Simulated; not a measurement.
## Co_B in BP (F-43m), charge 0

How does the lattice of BP (F-43m) respond to Co_B at charge 0, and which states lie at the filling edge? The model is a cell of 54 host atoms with 1 B taken out and 1 Co put in.

Method: plane-wave PAW DFT, r2SCAN; relaxation and single points of a defect supercell.

**1. The starting structure**

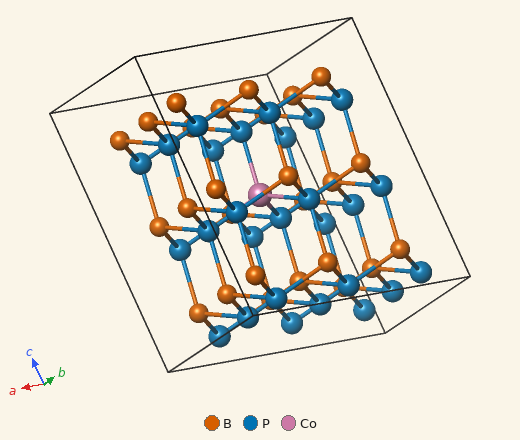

Start, viewed from a free direction; boron orange, phosphorus blue, cobalt pink.

The cell holds 54 atoms: 26 B, 27 P and 1 Co. Cell: a = 9.623 Å, b = 9.623 Å, c = 9.623 Å, α = 60.0°, β = 60.0°, γ = 60.0°. It derives from BP (space group F-43m). Nearest the centre at fractional (0.667, 0.333, 0.667): Co47 at 0.00 Å, P22 at 1.96 Å, P40 at 1.96 Å, P24 at 1.96 Å, P28 at 1.96 Å, B41 at 3.21 Å, B35 at 3.21 Å, B29 at 3.21 Å.

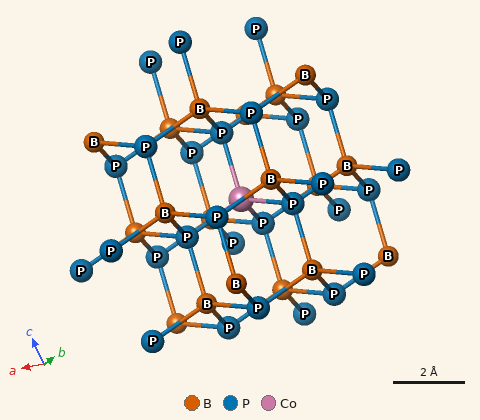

The atoms within 5 Å of the centre.

The host's dielectric constants go in as inputs: 9.31 for the electrons alone, 9.42 with the ions, computed on the host (DFPT, PBEsol, on the r2SCAN cell), and a cell off the functional's own equilibrium shifts the ionic part.

The cell's shortest repeat is 9.6 Å.

**2. Relaxing the atoms, r2SCAN**

Random displacements of about 0.05 Å break the site symmetry at the start, so that the relaxation can reach a distorted minimum if there is one. Forces are taken on a 2×2×2 shifted mesh.

q0.relax/input.yaml

```yaml
crystal:
  lattice:
    - [0.0, 6.80455623, 6.80455623]
    - [6.80455623, 0.0, 6.80455623]
    - [6.80455623, 6.80455623, 0.0]
  atoms:
    - { symbol: B, position: [0.0, 0.0, 0.0] }
    - { symbol: P, position: [0.25, 0.25, 0.25] }
    - { symbol: B, position: [0.0, 0.0, 0.33333333] }
    - { symbol: P, position: [0.25, 0.25, 0.58333333] }
    - { symbol: B, position: [0.0, 0.0, 0.66666667] }
    - { symbol: P, position: [0.25, 0.25, 0.91666667] }
    - { symbol: B, position: [0.0, 0.33333333, 0.0] }
    - { symbol: P, position: [0.25, 0.58333333, 0.25] }
    - { symbol: B, position: [0.0, 0.33333333, 0.33333333] }
    - { symbol: P, position: [0.25, 0.58333333, 0.58333333] }
    - { symbol: B, position: [0.0, 0.33333333, 0.66666667] }
    - { symbol: P, position: [0.25, 0.58333333, 0.91666667] }
    - { symbol: B, position: [0.0, 0.66666667, 0.0] }
    - { symbol: P, position: [0.25, 0.91666667, 0.25] }
    - { symbol: B, position: [0.0, 0.66666667, 0.33333333] }
    - { symbol: P, position: [0.25, 0.91666667, 0.58333333] }
    - { symbol: B, position: [0.0, 0.66666667, 0.66666667] }
    - { symbol: P, position: [0.25, 0.91666667, 0.91666667] }
    - { symbol: B, position: [0.33333333, 0.0, 0.0] }
    - { symbol: P, position: [0.58333333, 0.25, 0.25] }
    - { symbol: B, position: [0.33333333, 0.0, 0.33333333] }
    - { symbol: P, position: [0.58333333, 0.25, 0.58333333] }
    - { symbol: B, position: [0.33333333, 0.0, 0.66666667] }
    - { symbol: P, position: [0.58333333, 0.25, 0.91666667] }
    - { symbol: B, position: [0.33333333, 0.33333333, 0.0] }
    - { symbol: P, position: [0.58333333, 0.58333333, 0.25] }
    - { symbol: B, position: [0.33333333, 0.33333333, 0.33333333] }
    - { symbol: P, position: [0.58333333, 0.58333333, 0.58333333] }
    - { symbol: B, position: [0.33333333, 0.33333333, 0.66666667] }
    - { symbol: P, position: [0.58333333, 0.58333333, 0.91666667] }
    - { symbol: B, position: [0.33333333, 0.66666667, 0.0] }
    - { symbol: P, position: [0.58333333, 0.91666667, 0.25] }
    - { symbol: B, position: [0.33333333, 0.66666667, 0.33333333] }
    - { symbol: P, position: [0.58333333, 0.91666667, 0.58333333] }
    - { symbol: B, position: [0.33333333, 0.66666667, 0.66666667] }
    - { symbol: P, position: [0.58333333, 0.91666667, 0.91666667] }
    - { symbol: B, position: [0.66666667, 0.0, 0.0] }
    - { symbol: P, position: [0.91666667, 0.25, 0.25] }
    - { symbol: B, position: [0.66666667, 0.0, 0.33333333] }
    - { symbol: P, position: [0.91666667, 0.25, 0.58333333] }
    - { symbol: B, position: [0.66666667, 0.0, 0.66666667] }
    - { symbol: P, position: [0.91666667, 0.25, 0.91666667] }
    - { symbol: B, position: [0.66666667, 0.33333333, 0.0] }
    - { symbol: P, position: [0.91666667, 0.58333333, 0.25] }
    - { symbol: B, position: [0.66666667, 0.33333333, 0.33333333] }
    - { symbol: P, position: [0.91666667, 0.58333333, 0.58333333] }
    - { symbol: Co, position: [0.66666667, 0.33333333, 0.66666667] }
    - { symbol: P, position: [0.91666667, 0.58333333, 0.91666667] }
    - { symbol: B, position: [0.66666667, 0.66666667, 0.0] }
    - { symbol: P, position: [0.91666667, 0.91666667, 0.25] }
    - { symbol: B, position: [0.66666667, 0.66666667, 0.33333333] }
    - { symbol: P, position: [0.91666667, 0.91666667, 0.58333333] }
    - { symbol: B, position: [0.66666667, 0.66666667, 0.66666667] }
    - { symbol: P, position: [0.91666667, 0.91666667, 0.91666667] }
  host:
    repeats: [3, 3, 3]
    atoms:
      - { symbol: B, position: [0.0, 0.0, 0.0] }
      - { symbol: P, position: [0.75, 0.75, 0.75] }
basis:
  ecutwfc: 500
  xc_grid: 2
hamiltonian:
  xc: r2scan
  pseudopotentials: { kind: paw, paw: { folder: soft_1 } }
kpoints:
  mp_grid: { grid: [2, 2, 2], shift: [0.5, 0.5, 0.5] }
scf:
  occupations: { method: fixed }
  max_iter: 80
output:
  forces: true
  charged_corrections:
    epsilon: 9.31
    static_epsilon: 9.42
    defect_position: [0.666667, 0.333333, 0.666667]
relax:
  f_tol: 0.02
  max_steps: 80
  random_displacement: { amplitude: 0.05, seed: 3926 }
checkpoint:
  write: "../q0.relax.run"
  compress: false
  write_wavefunctions: true
  write_every: 100000
```

Launch:

```console
$ dft run input.yaml --threads 4 --pin off --max-ram 7536MiB --backend cpu --events-out ev --progress --plain --runs-dir out
```

Numbers of over 12 decimals in the logs are rounded to 6 here.

Log:

```text
[... repeated set-up lines and file paths are left out, and long positions are rounded to six places ...]
Engine: dft, aarch64-unknown-linux-gnu
Pseudopotentials: kind: paw
Pseudopotential: B, paw, valence charge 3, recommended cutoff 500 eV (meta_gga), soft_1/B.paw
Pseudopotential: P, paw, valence charge 5, recommended cutoff 500 eV (meta_gga), soft_1/P.paw
Pseudopotential: Co, paw, valence charge 17, recommended cutoff 500 eV (meta_gga), soft_1/Co.paw
Functional definition: r2SCAN
  parameter k0 = 0.174
  parameter k1 = 0.065
  parameter a1 = 4.9479
  exchange = r2scan_x(k0 = k0, k1 = k1, a1 = a1)
  correlation = r2scan_c
Crystal: 54 atoms, lattice volume = 630.129 Å³
Basis set: ecut = 500 eV, 16049 PW (Γ), exchange–correlation on 144×144×144 points (8 copies of the dense FFT grid, shifted against one another)
Bands: 169, of which v1, the nominal top of the filled ones, is band 115 counted from 1 (114 counted from 0)
Symmetry: 1 space group operations
k-points: 4 of 8 (time reversal used)
Non-local potential: B, projectors of the file, l = 0: 2, l = 1: 2, l = 2: 1
Non-local potential: P, projectors of the file, l = 0: 2, l = 1: 2, l = 2: 1
Non-local potential: Co, projectors of the file, l = 0: 3, l = 1: 2, l = 2: 3, l = 3: 1
PAW form: soft (Blöchl's): semilocal exchange-correlation on the pseudo side does not see the compensation charge
PAW frozen core: B, regenerated for the run's functional (the file was generated under x = pbe(κ = 0.804, μ = 0.219515), c = pbe(β = 0.066725))
PAW frozen core: P, regenerated for the run's functional (the file was generated under x = pbe(κ = 0.804, μ = 0.219515), c = pbe(β = 0.066725))
PAW frozen core: Co, regenerated for the run's functional (the file was generated under x = pbe(κ = 0.804, μ = 0.219515), c = pbe(β = 0.066725))
PAW one-centre angular grid: B, 302 points (default); XC on 223 of its mesh's 2233 points in the sphere
PAW one-centre angular grid: P, 302 points (default); XC on 160 Gauss nodes
PAW one-centre angular grid: Co, 590 points (default); XC on 160 Gauss nodes
Initial density: superposition of atomic densities (chi_scale 0.1, normalization cell, long waves kept (reshape's long-wave potential 0.09 eV rms))
Initial wavefunctions: pseudopotential atomic-orbital guess
Functional: x = r2scan, c = r2scan; τ floored in thin density (d = 2e-4 eV/Å³)
SCF iter   1: F=—  HF=-29736.211009 eV  |F-HF|=—  |Δ(HF+E_count)|=         —  Δρ=1.17e-1  dr2=1.00e2  dr2_τ=5.63e0  ethr=3.10e-3  ⟨swp⟩=5.0  Hψ=2483  notcnv=0  defer=201
preconditioner: auto → Resta (q_TF=auto, 2.306 Å⁻¹)  ε∞=4.6  [insulator: Δε(μ)=0.093 eV  Ē_g=11.592 eV  n_scr=136 (ndim 8)  ℏωp=22.0 eV  f_vac=0.000  ε∞_Penn≈4.6]
SCF iter   2: F=—  HF=-29739.967494 eV  |F-HF|=—  |Δ(HF+E_count)|=    3.76e0  Δρ=2.19e-1  dr2=2.90e2  dr2_τ=2.54e0  ethr=3.10e-3  ⟨swp⟩=6.2  Hψ=1410  notcnv=0  defer=194  recentre
SCF iter   3: F=—  HF=-29727.796192 eV  |F-HF|=—  |Δ(HF+E_count)|=    1.22e1  Δρ=9.08e-2  dr2=5.84e1  dr2_τ=4.05e-1  ethr=3.10e-3  ⟨swp⟩=4.0  Hψ=1682  notcnv=0  defer=205
SCF iter   4: F=—  HF=-29721.681620 eV  |F-HF|=—  |Δ(HF+E_count)|=    6.11e0  Δρ=3.38e-2  dr2=8.42e0  dr2_τ=7.45e-2  ethr=3.10e-3  ⟨swp⟩=4.0  Hψ=1210  notcnv=0  defer=200
SCF iter   5: F=—  HF=-29720.934913 eV  |F-HF|=—  |Δ(HF+E_count)|=   7.47e-1  Δρ=1.29e-2  dr2=2.39e0  dr2_τ=1.45e-1  ethr=3.10e-3  ⟨swp⟩=4.0  Hψ=1217  notcnv=0  defer=196
SCF iter   6: F=—  HF=-29720.852331 eV  |F-HF|=—  |Δ(HF+E_count)|=   8.26e-2  Δρ=2.37e-2  dr2=4.27e0  dr2_τ=3.62e-2  ethr=1.04e-3  ⟨swp⟩=3.0  Hψ=1133  notcnv=0  defer=205
SCF iter   7: F=—  HF=-29720.568576 eV  |F-HF|=—  |Δ(HF+E_count)|=   2.84e-1  Δρ=3.61e-3  dr2=7.02e-2  dr2_τ=1.88e-3  ethr=1.04e-3  ⟨swp⟩=3.5  Hψ=665  notcnv=0  defer=206
SCF iter   8: F=—  HF=-29720.545971 eV  |F-HF|=—  |Δ(HF+E_count)|=   2.26e-2  Δρ=1.22e-3  dr2=9.77e-3  dr2_τ=1.53e-4  ethr=3.05e-5  ⟨swp⟩=3.8  Hψ=1194  notcnv=0  defer=208
SCF iter   9: F=—  HF=-29720.542665 eV  |F-HF|=—  |Δ(HF+E_count)|=   3.31e-3  Δρ=1.65e-4  dr2=3.66e-4  dr2_τ=1.77e-5  ethr=4.25e-6  ⟨swp⟩=4.0  Hψ=981  notcnv=0  defer=208
SCF iter  10: F=—  HF=-29720.542627 eV  |F-HF|=—  |Δ(HF+E_count)|=   3.81e-5  Δρ=1.52e-4  dr2=1.26e-4  dr2_τ=1.62e-6  ethr=1.59e-7  ⟨swp⟩=3.0  Hψ=1220  notcnv=0  defer=208
SCF iter  11: F=-29720.542622 eV  HF=-29720.542622 eV  |F-HF|=6.55e-8  |Δ(HF+E_count)|=   4.58e-6  Δρ=9.51e-6  dr2=5.60e-7  dr2_τ=3.85e-8  ethr=4.35e-9  ⟨swp⟩=5.0  Hψ=2424  notcnv=0
SCF 1 converged in 11 iterations: F = -29720.542622 eV  dr2 = 5.60e-7
  greatest PAW one-centre occupation: 1.001 electrons in one spin orbital (limit 2), on the Co atom at site 46 (counted from 0), in its partial waves of l = 1
relax step   1: F+E_penalty+E_count = -29720.54262232 eV  Δ(F+E_penalty+E_count) = +0.000e0 eV  max|allowed force component| = 3.374e0 eV/Å  Δτ_max = 0.0000 Å  (11 SCF iters, dr2 threshold 1.00e-5 eV, accepted)
[... the SCF cycles and remarks between the steps are left out from here to the last step ...]
relax step   2: F+E_penalty+E_count = -29722.56018808 eV  Δ(F+E_penalty+E_count) = -2.018e0 eV  max|allowed force component| = 9.123e-1 eV/Å  Δτ_max = 0.1317 Å  (7 SCF iters, dr2 threshold 1.00e-4 eV, accepted)
relax step   3: F+E_penalty+E_count = -29722.87546305 eV  Δ(F+E_penalty+E_count) = -3.153e-1 eV  max|allowed force component| = 1.003e-1 eV/Å  Δτ_max = 0.0485 Å  (6 SCF iters, dr2 threshold 5.20e-5 eV, accepted)
relax step   4: F+E_penalty+E_count = -29722.87806015 eV  Δ(F+E_penalty+E_count) = -2.597e-3 eV  max|allowed force component| = 2.535e-2 eV/Å  Δτ_max = 0.0066 Å  (6 SCF iters, dr2 threshold 6.29e-7 eV, accepted)
relax step   5: F+E_penalty+E_count = -29722.87811330 eV  Δ(F+E_penalty+E_count) = -5.314e-5 eV  max|allowed force component| = 3.010e-2 eV/Å  Δτ_max = 0.0054 Å  (6 SCF iters, accepted)
SCF iter   1: F=—  HF=-29722.878294 eV  |F-HF|=—  |Δ(HF+E_count)|=         —  Δρ=1.90e-4  dr2=2.23e-4  dr2_τ=4.56e-4  ethr=9.47e-7  ⟨swp⟩=5.0  Hψ=1365  notcnv=0  defer=208
SCF iter   2: F=—  HF=-29722.878542 eV  |F-HF|=—  |Δ(HF+E_count)|=   2.48e-4  Δρ=1.04e-4  dr2=3.81e-5  dr2_τ=7.02e-7  ethr=9.69e-8  ⟨swp⟩=2.2  Hψ=1172  notcnv=0  defer=208
SCF iter   3: F=—  HF=-29722.878334 eV  |F-HF|=—  |Δ(HF+E_count)|=   2.08e-4  Δρ=7.45e-5  dr2=2.88e-5  dr2_τ=3.71e-7  ethr=1.66e-8  ⟨swp⟩=2.0  Hψ=949  notcnv=0  defer=208
SCF iter   4: F=—  HF=-29722.878343 eV  |F-HF|=—  |Δ(HF+E_count)|=   9.11e-6  Δρ=1.63e-4  dr2=1.50e-4  dr2_τ=9.61e-7  ethr=1.25e-8  ⟨swp⟩=3.0  Hψ=973  notcnv=0  defer=208  recentre
SCF iter   5: F=—  HF=-29722.878333 eV  |F-HF|=—  |Δ(HF+E_count)|=   1.03e-5  Δρ=8.44e-6  dr2=3.16e-7  dr2_τ=5.94e-9  ethr=1.25e-8  ⟨swp⟩=3.0  Hψ=953  notcnv=0  defer=208
SCF iter   6: F=-29722.878333 eV  HF=-29722.878333 eV  |F-HF|=5.13e-9  |Δ(HF+E_count)|=   5.40e-8  Δρ=1.96e-6  dr2=2.15e-8  dr2_τ=4.45e-10  ethr=4.35e-11  ⟨swp⟩=6.0  Hψ=2279  notcnv=0
SCF 6 converged in 6 iterations: F = -29722.878333 eV  dr2 = 2.15e-8
relax step   6: F+E_penalty+E_count = -29722.87833294 eV  Δ(F+E_penalty+E_count) = -2.196e-4 eV  max|allowed force component| = 4.980e-3 eV/Å  Δτ_max = 0.0028 Å  (6 SCF iters, accepted)
NSCF: frozen V_eff on 4 k-points
the band table was solved once a step of the walk had ended and its energy, with any forces and stress, was formed, with the checks that follow a solve (4091 applications of the Hamiltonian). They found nothing against the state; [...]
iter 1 solved again at ethr=9.22e-12 eV; its pass at ethr=3.10e-3 eV (dr2=2.12e-8 eV) is discarded
SCF iter   1: F=—  HF=-29722.878333 eV  |F-HF|=—  |Δ(HF+E_count)|=         —  Δρ=1.96e-6  dr2=2.15e-8  dr2_τ=4.45e-10  ethr=9.22e-12  ⟨swp⟩=1.0  Hψ=1888  notcnv=0
SCF iter   2: F=-29722.878333 eV  HF=-29722.878333 eV  |F-HF|=7.24e-8  |Δ(HF+E_count)|=   8.05e-9  Δρ=3.87e-6  dr2=8.07e-8  dr2_τ=6.33e-10  ethr=9.22e-12  ⟨swp⟩=5.0  Hψ=1750  notcnv=0
SCF 7 converged in 2 iterations: F = -29722.878333 eV  dr2 = 8.07e-8
NSCF: frozen V_eff on 4 k-points
the band table was solved once a step of the walk had ended and its energy, with any forces and stress, was formed, with the checks that follow a solve (2654 applications of the Hamiltonian). They found nothing against the state; [...]
SCF converged after 2 iterations
Free energy (F): -29722.878333 eV
Harris-Foulkes:  -29722.878333 eV  (|F-HF|=7.24e-8)
Internal energy: -29722.878333 eV  (E = F + TS)
E sigma→0 (E₀):  -29722.878333 eV
Fermi energy:    10.271682 eV
--- Per-component energies (eV) ---
  E_band       = 131.154897
  E_kinetic    = 3515.162571
  E_local      = -6676.071725  (includes V_loc(G=0)·N_el)
  E_nonlocal   = 1486.048969
  E_hartree    = 2783.222861
  E_xc         = -2798.967098
  E_vxc        = -3035.829393  (∫ρ·V_xc dr)
  E_paw        = -18942.187829  (= ΣΔE_a)
  E_vpaw       = -866.304211  (= ΣTr[D̂ρ^β])
  E_aug_tail   = -0.000069  (compensation charges beyond the density's cutoff)
  E_vtau       = 141.676640  (kinetic-family band-sum trace: ∫τ·v_τ [+ j·A + Jᵃ·Aᵃ] dr)
  E_ewald      = -9086.858569
  E_core_change = -3.227444  (= ΣΔE_core)
  E_smearing   = -0.000000  (= −TS)
  E_closure    = 0.000000  (closes the sum)
  Σ components = -29722.878333   (vs F -29722.878333, Δ=0.00e0)
--- Forces (eV/Å), atoms counted from 1 ---
  atom   1  B     -0.00069526     0.00019798    -0.00125605
  atom   2  P      0.00121752     0.00038629     0.00121758
  [... 19 atoms left out ...]
  atom  22  P     -0.00288597     0.00499666    -0.00413041
  [... 1 atom left out ...]
  atom  24  P     -0.00062932     0.00120216     0.00219619
  atom  25  B      0.00193787     0.00097362    -0.00155285
  [... 2 atoms left out ...]
  atom  28  P      0.00438448     0.00306597     0.00238752
  atom  29  B      0.00214530    -0.00027268     0.00021779
  [... 5 atoms left out ...]
  atom  35  B      0.00237633    -0.00005387    -0.00223153
  [... 4 atoms left out ...]
  atom  40  P      0.00113668     0.00033801    -0.00357700
  atom  41  B      0.00048369    -0.00145828     0.00201311
  [... 3 atoms left out ...]
  atom  45  B      0.00049510    -0.00007462     0.00344558
  [... 1 atom left out ...]
  atom  47  Co    -0.00208851    -0.00490781    -0.00147579
  [... 7 atoms left out ...]
  max |Σ_I F_I| component: 4.04e-3 eV/Å
--- Band table (eV) ---
  k-point 0: bands = ["-88.4367", "-50.4104", "-50.3475", "-50.3466", [... 161 left out ...] "15.7611", "15.7614", "15.8948", "16.0302"]
  k-point 1: bands = ["-88.4367", "-50.4104", "-50.3475", "-50.3466", [... 161 left out ...] "15.7031", "15.8204", "15.8277", "16.0534"]
  [... further k-points left out ...]
--- Relaxed structure (6 steps of the walk, 6 accepted, 0 SCFs on fresh bases) ---
  F+E_penalty+E_count = -29722.87833294 eV   max|allowed force component| = 4.980e-3 eV/Å
  atoms:
    - { symbol: B, position: [-0.000882, 0.000147, 0.000360] }
    - { symbol: P, position: [0.249550, 0.249782, 0.250800] }
    [... 19 atoms left out ...]
    - { symbol: P, position: [0.579420, 0.247255, 0.580671] }
    [... 1 atom left out ...]
    - { symbol: P, position: [0.576311, 0.244062, 0.933555] }
    - { symbol: B, position: [0.330135, 0.333737, 0.002063] }
    [... 2 atoms left out ...]
    - { symbol: P, position: [0.576377, 0.599823, 0.577617] }
    - { symbol: B, position: [0.331770, 0.333714, 0.667198] }
    [... 5 atoms left out ...]
    - { symbol: B, position: [0.330176, 0.668550, 0.667214] }
    [... 4 atoms left out ...]
    - { symbol: P, position: [0.932315, 0.244080, 0.577568] }
    - { symbol: B, position: [0.665959, -0.000487, 0.667227] }
    [... 3 atoms left out ...]
    - { symbol: B, position: [0.665947, 0.333720, 0.333022] }
    [... 1 atom left out ...]
    - { symbol: Co, position: [0.668203, 0.335712, 0.669450] }
    [... 7 atoms left out ...]
```

It took 3.3 min on 4 threads of Arm Neoverse V1, shared host; peak memory 3.1 GiB.

Step by step:

| step | energy less that of the first step (eV) | largest force component (eV/Å) |
| --- | --- | --- |
| 1 | 0.0000 | 3.3743 |
| 2 | -2.0176 | 0.9123 |
| 3 | -2.3328 | 0.1003 |
| 4 | -2.3354 | 0.0254 |
| 5 | -2.3355 | 0.0301 |
| 6 | -2.3357 | 0.0050 |

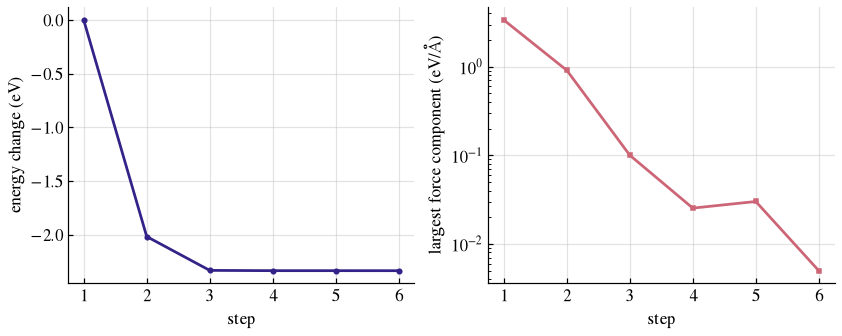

Energy and largest force along the relaxation.

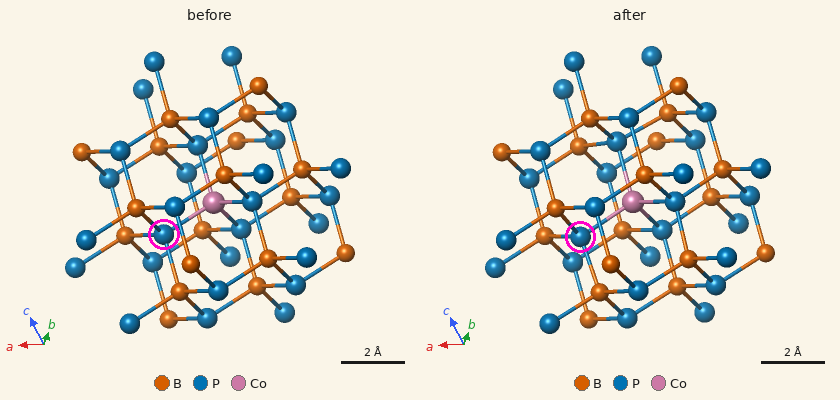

Before and after: the atoms that start within 5 Å of the centre. P40, which moves most, is ringed if it is among them.

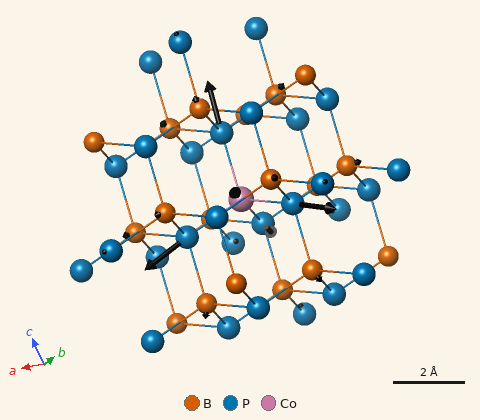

Displacements in the relaxation from the typed sites near the centre, exaggerated, the mean shift taken out; the longest in the cell stands for 0.13 Å.

The atoms that moved most (Å, from the sites as typed, ahead of the random displacement, the mean shift of all atoms taken out):

| atom | dx | dy | dz | length |
| --- | --- | --- | --- | --- |
| P40 | -0.085 | 0.069 | 0.070 | 0.130 |
| P24 | 0.069 | 0.069 | -0.085 | 0.130 |
| P28 | 0.068 | -0.084 | 0.068 | 0.128 |
| P22 | -0.042 | -0.043 | -0.042 | 0.073 |
| Co47 | 0.030 | 0.031 | 0.030 | 0.053 |
| B37 | -0.005 | 0.012 | -0.016 | 0.020 |
| B5 | -0.016 | 0.012 | -0.005 | 0.020 |
| B25 | 0.012 | -0.006 | -0.016 | 0.020 |

The largest force component ends at 0.0050 eV/Å, within the tolerance of 0.02 eV/Å. The energy fell by 2.34 eV, counted from the randomly displaced start.

Neighbours of Co47 at the end:

| atom | distance (Å) |
| --- | --- |
| P24 | 2.076 |
| P40 | 2.076 |
| P28 | 2.076 |
| P22 | 2.090 |
| B43 | 3.183 |
| B11 | 3.183 |
| B53 | 3.184 |
| B5 | 3.227 |
| B37 | 3.227 |
| B9 | 3.227 |
| B25 | 3.228 |
| B51 | 3.228 |
| B35 | 3.228 |
| B41 | 3.257 |
| B45 | 3.258 |
| B29 | 3.258 |

[end of part 1 of 2]

[Logs are printed without paths, hosts, clocks, repeated set-up lines and the standing remarks that a program may print on its own settings, such as how far it seeks lower states.]

[Hosts, paths, dates, database ids (printed as entryN), source tags and the programs' standing remarks are cut or masked in the printed files.]

[A defect's name tells the site on which it was built; relaxed atoms can leave that site.]

[For some hosts the program warned that the k-mesh of the response run may be too coarse for force constants and the static dielectric constant; such warnings are not shown here.]
